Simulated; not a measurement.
# PbSe (Clausthalite): optical spectrum from first principles

Aim: the dielectric function of PbSe (Clausthalite), and the optical constants that follow from it.

Program: an electronic-structure code. Level of theory: DFT, PBE, plane-wave PAW, default files, scalar-relativistic, independent-particle optical response without local fields. Results are calculated unless marked as measured.

**What experiment says.**

“Multiple valence bands convergence and strong phonon scattering lead to high thermoelectric performance in p-type PbSe” (2022, pmc:9296461) reports for PbSe, cubic rock salt, by infrared diffuse reflectance (undoped, melt-grown polycrystalline PbSe, 300 K): band gap (optical gap from Kubelka-Munk analysis) about 0.24 eV [optical gap from Kubelka-Munk diffuse reflectance of a polycrystalline sample …].

This is a report of a sequence of runs, with most program output left out.

## 1. The structure

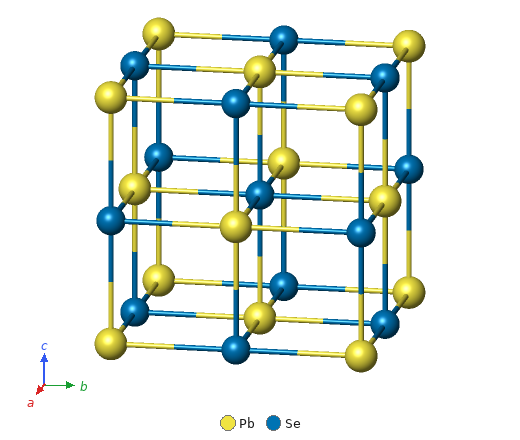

Start, viewed slightly off an axis; lead yellow, selenium blue. This picture shows the conventional cell, with its axes. Some periodic images of atoms are drawn too.

## 2. Ground state and bands

The self-consistent density comes first; it also tells whether there is a gap, which decides the occupations and the need for a Drude term.

This step: DFT, PBE, plane-wave PAW, default files, scalar-relativistic, ground state.

Input file input.yaml:

```yaml
crystal:
  lattice:
    - [0.0, 3.06065, 3.06065]
    - [3.06065, 0.0, 3.06065]
    - [3.06065, 3.06065, 0.0]
  atoms:
    - { symbol: Pb, position: [0.0, 0.0, 0.0] }
    - { symbol: Se, position: [0.5, 0.5, 0.5] }
kpoints:
  mp_grid: { grid: [6, 6, 6] }
  band_path:
    path:
      - [[0.0, 0.0, 0.0], [0.5, 0.0, 0.5], [0.5, 0.25, 0.75], [0.375, 0.375, 0.75], [0.0, 0.0, 0.0], [0.5, 0.5, 0.5], [0.625, 0.25, 0.625], [0.5, 0.25, 0.75], [0.5, 0.5, 0.5], [0.375, 0.375, 0.75]]
      - [[0.625, 0.25, 0.625], [0.5, 0.0, 0.5]]
    npoints: 6
scf:
  occupations: { method: fermi_dirac, width: 0.05 }
  n_extra_bands: 6
hamiltonian:
  xc: pbe
  pseudopotentials: { kind: paw }
output:
  forces: true
  stress: true
  populations: true
  write_bands: true
  write_density: true
  write_potential: true
  elf: true
  volumetric_format: npy
```

Launch:

```
$ dft run input.yaml --threads 4 --pin off --max-ram 8192MiB --backend cpu --events-out ev --progress --plain --runs-dir out
```

The job ended after 6.2 s (4 threads of Intel Xeon Platinum 8259CL at 2.50GHz (Skylake/Cascade Lake), shared host; peak memory 0.57 GiB; 8.2 s of CPU time).

Numbers from this step:

```
free energy                  : -17376.6062 eV
Fermi energy                 : 9.175 eV
gap by band count            : 0.2878 eV
electrons                    : 30
symmetry operations          : 48
pressure                     : 2.367 GPa
volume                       : 57.34 Å³
gap on the path              : 0.2878 eV
least direct gap on the path : 0.2878 eV
```

There is a gap, 0.29 eV on the path, so no carriers' term is needed. The cell is left with a pressure of 2.4 GPa, as it stands unrelaxed at this level.

The electronic bands at the labelled points (eV, zero at the Fermi level; v1 is the highest filled band, c1 the lowest empty one):

```csv
point,v4,v3,v2,v1,c1,c2,c3,c4
Γ,-6.44,-2.03,-2.03,-2.03,4.57,4.57,4.57,6.38
X,-7.52,-5.13,-3.38,-3.38,3.55,5.46,5.46,5.90
W,-8.15,-4.38,-4.38,-0.94,1.74,4.80,4.80,7.58
K,-8.18,-4.73,-2.88,-2.54,3.24,3.87,5.29,5.68
Γ,-6.44,-2.03,-2.03,-2.03,4.57,4.57,4.57,6.38
L,-8.94,-1.62,-1.62,-0.14,0.14,1.55,1.55,8.40
U,-8.18,-4.73,-2.88,-2.54,3.24,3.87,5.29,5.68
W,-8.15,-4.38,-4.38,-0.94,1.74,4.80,4.80,7.58
L,-8.94,-1.62,-1.62,-0.14,0.14,1.55,1.55,8.40
K,-8.18,-4.73,-2.88,-2.54,3.24,3.87,5.29,5.68
jump to U,-8.18,-4.73,-2.88,-2.54,3.24,3.87,5.29,5.68
X,-7.52,-5.13,-3.38,-3.38,3.55,5.46,5.46,5.90
```

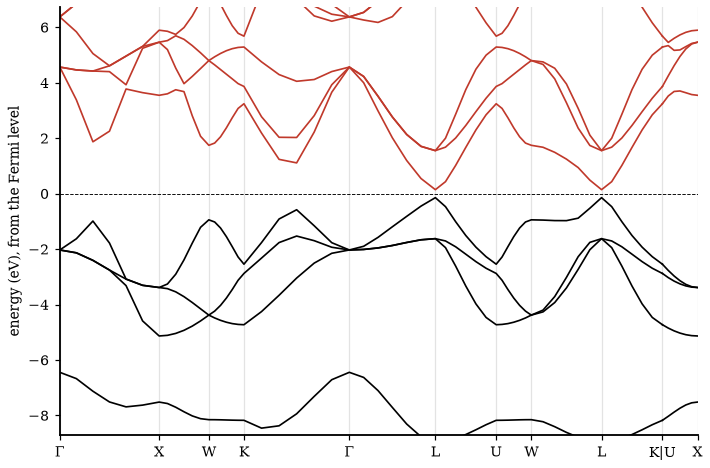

Electronic bands along the path; lines of filled and empty bands in two colours.

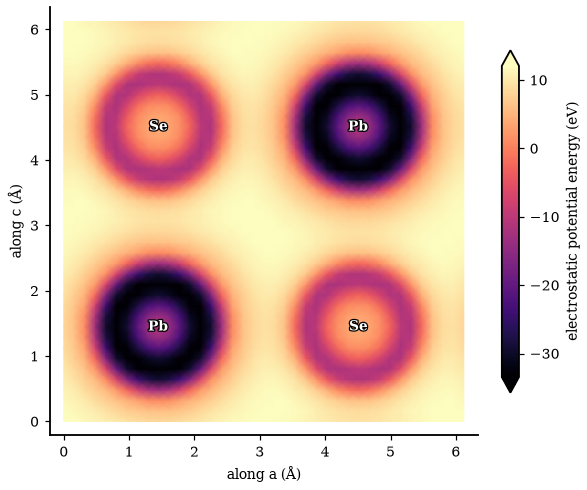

Electrostatic potential energy in the ac plane of the conventional cell at fractional y = 0.000, with atoms of Pb and Se within 0.2 Å of it. With pseudopotentials it is smooth inside the atoms' cores, unlike the true potential. The map starts off the cell's origin, so that atoms lie inside it.

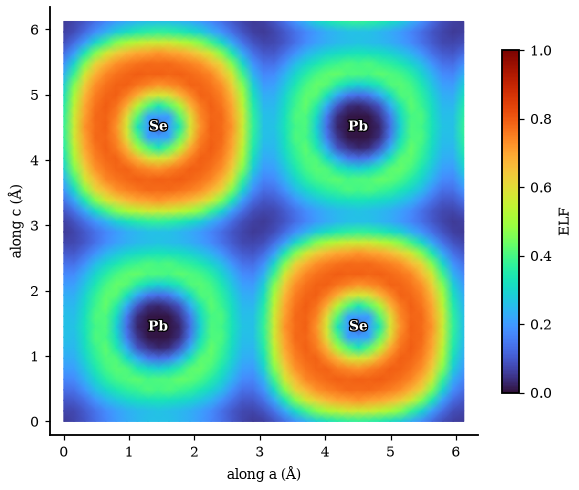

ELF in the ac plane of the conventional cell at fractional y = 0.000, with atoms of Pb and Se within 0.2 Å of it. It is the smooth field of the valence electrons, not physical close to the nuclei. The map starts off the cell's origin, so that atoms lie inside it.

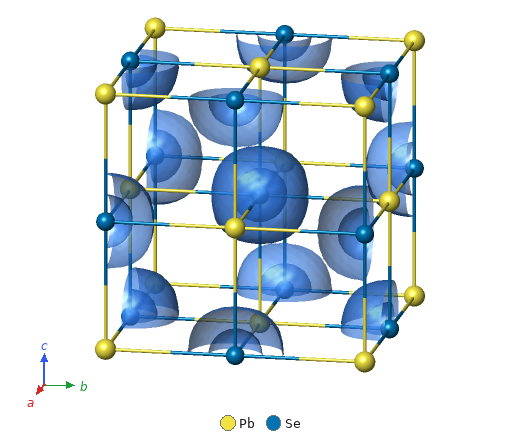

Surface of ELF = 0.72.

## 3. Spectrum

The spectrum is a sum over vertical transitions between filled and empty bands at the fixed density, so many empty bands are needed.

This step: DFT, PBE, plane-wave PAW, default files, scalar-relativistic, independent-particle optical response without local fields.

input.yaml, the sections that differ from step 2:

```yaml
kpoints:
  mp_grid: { grid: [6, 6, 6] }
scf:
  occupations: { method: gaussian, width: 0.02 }
output:
  optics:
    e_range: [0, 20]
    de: 0.05
    sigma: 0.1
    nscf_kmesh: { grid: [8, 8, 8] }
    bands: { spectra_wanted_up_to: 20 }
# crystal, hamiltonian: as in step 2
```

Elapsed: 13 s, on 4 threads; peak memory 0.92 GiB.

This step gave:

| Item | Value |
| --- | --- |
| electronic dielectric constant ε∞, mean over x, y and z (by symmetry where fewer were run) | 22.89 |
| absorption onset, first axis (α over 10⁴ cm⁻¹, or the direct gap if that lies higher) | 0.5395 eV |
| main peak of Im epsilon, first axis | 2.546 eV |
| centre of weight of the strongest loss peak in the window | 14.91 eV |
| photocurrent from vertical transitions in a film 500 nm thick on a perfect mirror (two passes), AM1.5G, no front reflection, all carriers collected | 64.38 mA/cm² |
| least direct gap on the mesh | 0.2874 eV |
| bands summed | 45 |
| spectra valid up to | 29.50 eV |
| program's estimate of the k-sum error in Im epsilon | 0.1 % |
| electrons in the f-sum | 19.56 |

The Im ε, any direction has structure finer than the step of the table below, so its rows give means over 1 eV, whole bins alone (the curve runs from 0 to 20 eV). Peaks (eV: height): 2.5: 53.0.

The Im ε, any direction by photon energy; means over each step:

```csv
photon energy (eV),"Im ε, any direction"
1,4.90
2,27.5
3,29.3
4,8.74
5,3.56
6,2.59
7,3.11
8,3.79
9,2.42
10,2.04
11,1.53
12,1.16
13,0.812
14,0.463
15,0.345
16,0.323
17,0.310
18,0.503
19,0.623
```

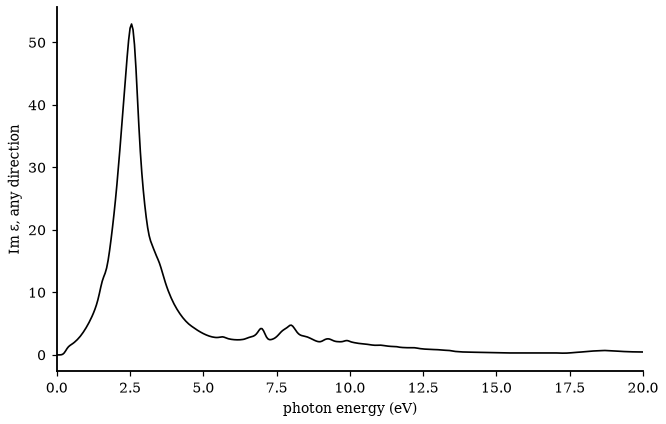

Im ε, any direction, plotted against photon energy.

Re ε, any direction against photon energy:

```csv
photon energy (eV),"Re ε, any direction"
0,22.9
2,34.3
4,-9.13
6,-1.49
8,-0.955
10,-1.11
12,-0.658
14,-0.239
16,0.323
18,0.763
20,0.537
```

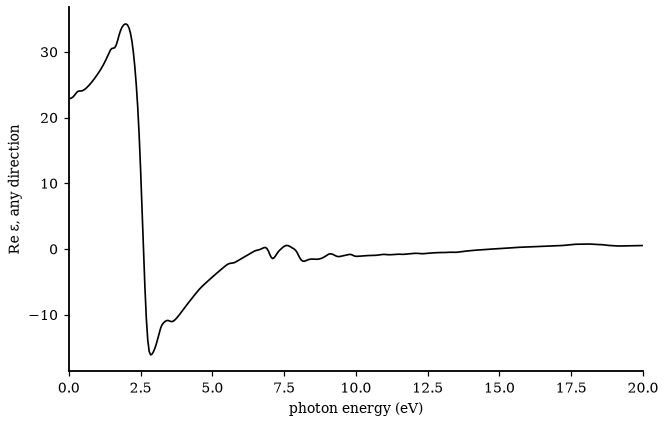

Re ε, any direction against photon energy.

The loss function −Im 1/ε at q → 0, any direction by energy loss; read off at these points:

```csv
energy loss (eV),"loss function −Im 1/ε at q → 0, any direction"
0.0,0
1.0,0.00599
2.0,0.0139
3.0,0.0298
4.0,0.0544
5.0,0.115
6.0,0.297
7.0,0.229
8.0,0.202
9.0,0.399
10.0,0.368
11.0,0.503
12.0,0.655
13.0,0.854
14.0,1.74
14.8,2.79
15.0,2.75
16.0,1.55
17.0,0.950
18.0,0.603
19.0,0.973
19.2,1.05
20.0,0.921
```

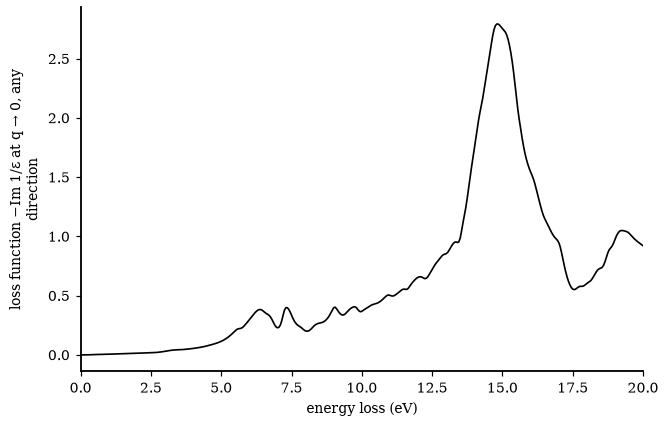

Loss function −Im 1/ε at q → 0, any direction, plotted against energy loss.

The reflectivity at normal incidence, any direction has structure finer than the step of the table below, so its rows give means over 1 eV, whole bins alone (the curve runs from 0 to 20 eV). Peaks (eV: height): 2.9: 70.9, 7.1: 37.8, 8.2: 41.3, 13.6: 40.3.

Table of reflectivity at normal incidence, any direction by photon energy; means over each step:

```csv
photon energy (eV),"reflectivity at normal incidence, any direction (%)"
1,46.2
2,56.1
3,68.5
4,67.8
5,60.1
6,38.4
7,27.5
8,33.2
9,35.7
10,34.5
11,34.9
12,35.0
13,35.8
14,34.4
15,19.2
16,7.87
17,3.62
18,2.42
19,5.19
```

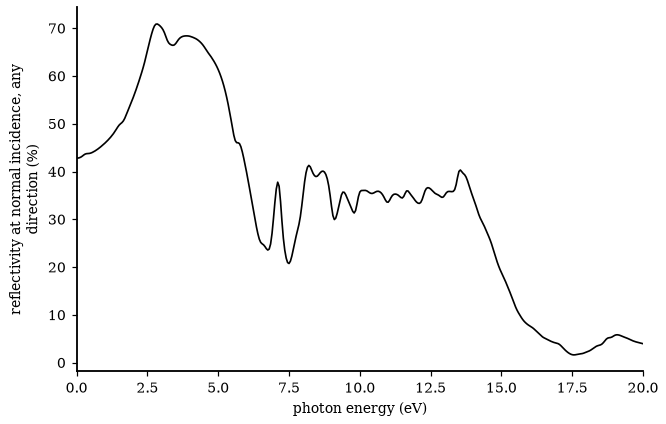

Reflectivity at normal incidence, any direction, plotted against photon energy.

The refractive index n and extinction k by photon energy:

```csv
photon energy (eV),n,k
0,4.78,0
1,5.17,0.420
2,6.19,2.00
3,2.58,4.66
4,1.25,3.27
5,0.773,2.20
6,0.833,1.48
7,1.32,1.60
8,1.40,1.70
9,0.838,1.27
10,0.809,1.33
11,0.686,1.14
12,0.577,0.996
13,0.477,0.871
14,0.366,0.611
15,0.463,0.376
16,0.627,0.265
17,0.730,0.219
18,0.916,0.276
19,0.810,0.401
20,0.789,0.294
```

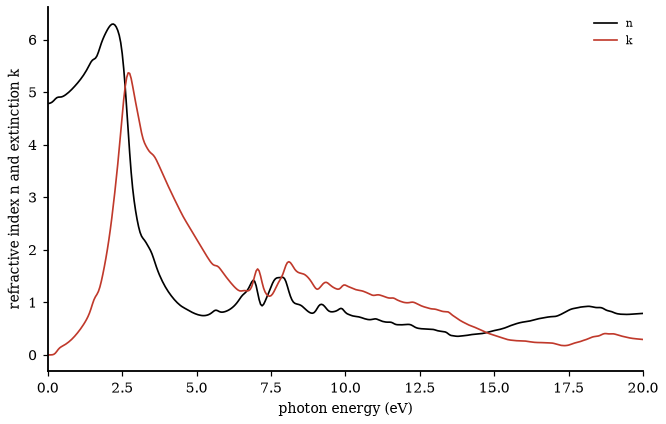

Refractive index n and extinction k against photon energy.

From ε follow the optical constants at some laser and lamp lines:

```csv
wavelength (nm),n,k,R (%),1/α
1064,5.30,0.548,47.0,154 nm
633,6.14,1.864,54.9,27 nm
532,6.20,3.520,61.4,12 nm
405,2.42,4.480,69.6,7.2 nm
365,2.04,3.884,66.4,7.5 nm
248,0.77,2.204,61.3,9.0 nm
193,1.05,1.225,26.4,13 nm
```

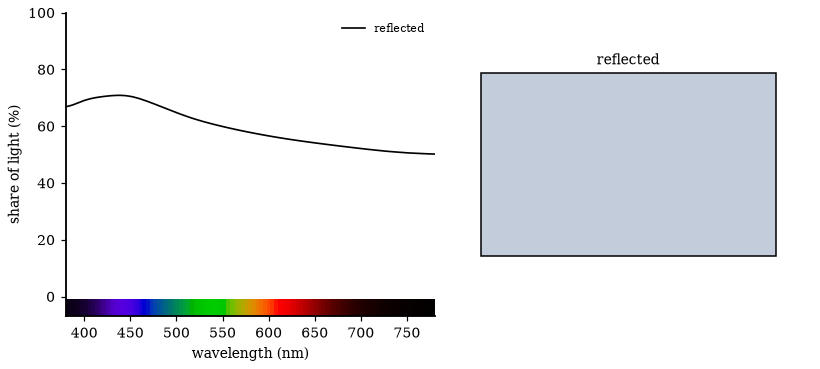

Light reflected across the visible range, with the colour that it makes of daylight (sRGB).

A polished face would reflect 60 % of daylight and look faintly blue (CIE x = 0.295, y = 0.312 under D65).

The f-sum over the summed bands holds 19.6 of the cell's 30 electrons outside the frozen cores, 22 of which lie in bands more than 12 eV below the Fermi level, whose transitions come at higher energies. Up to 20 eV the strength has a mean oscillator energy of 3.4 eV, well above the main peak, so higher transitions carry much of it.

## 4. Results

```
gap on the path                                                                                                                                     : 0.288 eV
least direct gap on the path                                                                                                                        : 0.288 eV
electronic dielectric constant ε∞, mean over x, y and z (by symmetry where fewer were run) (independent particles)                                  : 22.9
absorption onset, first axis (α over 10⁴ cm⁻¹, or the direct gap if that lies higher)                                                               : 0.539 eV
main peak of Im epsilon, first axis                                                                                                                 : 2.55 eV
centre of weight of the strongest loss peak in the window, first axis                                                                               : 14.9 eV
photocurrent from vertical transitions in a film 500 nm thick on a perfect mirror (two passes), AM1.5G, no front reflection, all carriers collected : 64.4 mA/cm²
```

At this level (PBE, independent particles) PbSe has ε∞ = 22.9 and n = 5.05 at 1550 nm; absorption sets in near 0.5 eV, and Im ε peaks at 2.5 eV. The gap on the path is direct, 0.29 eV. The absorption coefficient passes 10⁴ cm⁻¹ at 0.54 eV, in the infrared, so it absorbs across the visible. The strongest loss structure up to 20 eV has its centre of weight at 14.9 eV; a free-electron gas of the 19.6 electrons in the f-sum would put its plasmon at 21.7 eV. Distinct maxima of Im ε, read by a parabola through the highest points, lie at 2.55 eV (53) and 7.98 eV (4.8). The f-sum over the summed bands holds 19.6 of the cell's 30 electrons outside the frozen cores, 22 of which lie in bands more than 12 eV below the Fermi level, whose transitions come at higher energies. Up to 20 eV the strength has a mean oscillator energy of 3.4 eV, well above the main peak, so higher transitions carry much of it. A polished face would reflect 60 % of daylight and look faintly blue (CIE x = 0.295, y = 0.312 under D65). Excitons and phonon-assisted transitions are missing, and so are local fields; PBE gaps are as a rule too small, which pulls the onset down and ε∞ up, while the missing spin-orbit coupling works the other way with such heavy atoms. In the base run ε includes the program's bounded estimate of what the bands above those summed add. Spin-orbit coupling is left out although heavy atoms are present.

Calculation against experiment:

```
                 quantity  measured              PBE
band gap (least gap) (eV)      0.24  0.29 (+0.05 eV)
```

Measured values from pmc:9296461 (2022).

**Verdict.** The band gap is off by +0.05 eV. An optical gap can lie under the band gap by the exciton's binding. Spin-orbit coupling, left out here, can change the gap with such heavy elements. Zero-point and thermal motion shift the measured gap. No cell relaxation is part of this session.

[Logs are printed without paths, hosts, clocks, repeated set-up lines and the standing remarks that a program may print on its own settings, such as how far it seeks lower states.]

[Hosts, paths, dates, database ids (printed as entryN), source tags and the programs' standing remarks are cut or masked in the printed files.]
